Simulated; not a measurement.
The system is CuAgO2, space group Pmmm.

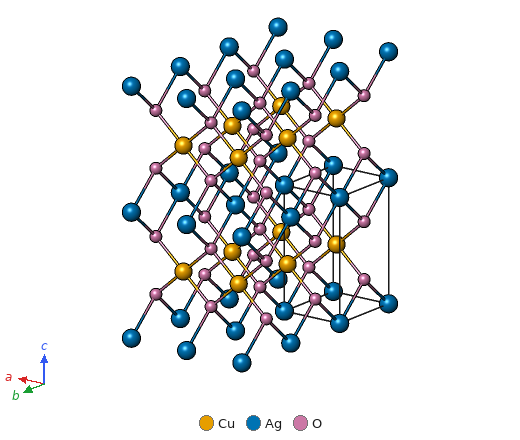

The structure (copper orange, silver blue, oxygen pink). 2×3×2 cells are drawn. Some periodic images of atoms are drawn too.

The structure is orthorhombic, space group Pmmm (No. 47). Conventional cell: a = 2.816 Å, b = 3.354 Å, c = 5.404 Å, α = 90.00°, β = 90.00°, γ = 90.00°. Cu has 4 O at 1.88 Å nearest. Nearest to Ag lie 4 O at 2.23 Å. Nearest to O lie 2 Cu at 1.88 Å and 2 Ag at 2.23 Å. Farther neighbours and most contacts between anions are not listed.

```
Cu Ag O
1.0
     2.81644    0.00000    0.00000
     0.00000    3.35389    0.00000
     0.00000    0.00000    5.40418
Cu Ag O
1 1 2
Direct
  0.50000 0.50000 0.50000
  0.00000 0.00000 0.00000
  0.00000 0.50000 0.27085
  0.00000 0.50000 0.72915
```

Level of theory: PBEsol with U = 6 eV on Cu d; plane-wave spin-polarised DFT, collinear, default PAW files, self-consistent single point. Settings: cutoff 420 eV, 12×10×6 k-mesh, Fermi-Dirac occupations, smearing width 0.1 eV, initial order ferro +, supercell matrix ([1, 0, 0], [0, 1, 0], [0, 0, 1]), start orbitals atoms, starting moments 1 0 0 0 μB. The run is spin-polarised. Functional: PBEsol with U = 6 eV on Cu d. The cell is a computed entry of a database, at its computed volume; whether it is the phase that this substance takes at low temperature was not checked, so the results belong to this structure alone. This state has no gap, for one spin at least.

**Question.** Predict the site moment.

The site moments add up to 0.43 μB, near the cell's 0.46 μB; the rest lies between the atoms. Symmetry leaves 3 kinds of site among the 4 atoms, and equivalent atoms carry values of equal size. Of the site moment by atom, the largest in size is 0.398 μB, on Cu1.

Site moment by atom:

```tsv
atom	site moment (μB)
Cu1	0.398
Ag2	-0.041
O3	0.038
O4	0.038
```

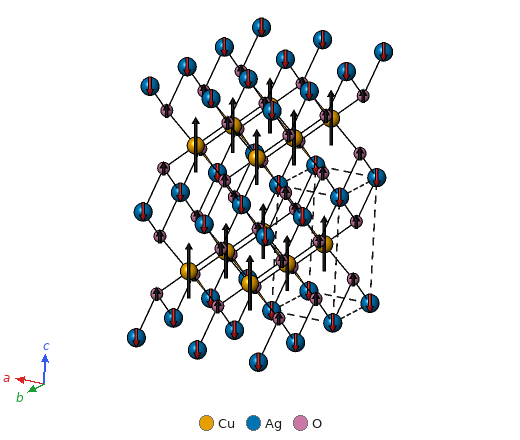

Site moment as arrows, the longest 0.398 μB. Up and down stand for the sign. Arrows give size and sign along the axis of quantisation, drawn up and down the page. Each arrow also spans its atom, so small moments look longer than they are. The two directions have two colours. 2×3×2 cells are drawn.

The run (SCF, PBEsol+U, spin-polarised, CuAgO2, 4 atoms, k-mesh 12×10×6, cutoff 420 eV) took 28 s on 2 threads of Arm Neoverse V2, shared host.

[Logs and program files are shortened in this print: banners, set-up blocks, solver, clock and traceback lines can be left out without a mark of their own.]

[Logs are printed without paths, hosts, clocks, repeated set-up lines and the standing remarks that a program may print on its own settings, such as how far it seeks lower states.]

[Hosts, paths, dates, database ids (printed as entryN), source tags and the programs' standing remarks are cut or masked in the printed files.]

[Where a cell is said to come from a database of computed structures, the database is the Materials Project.]
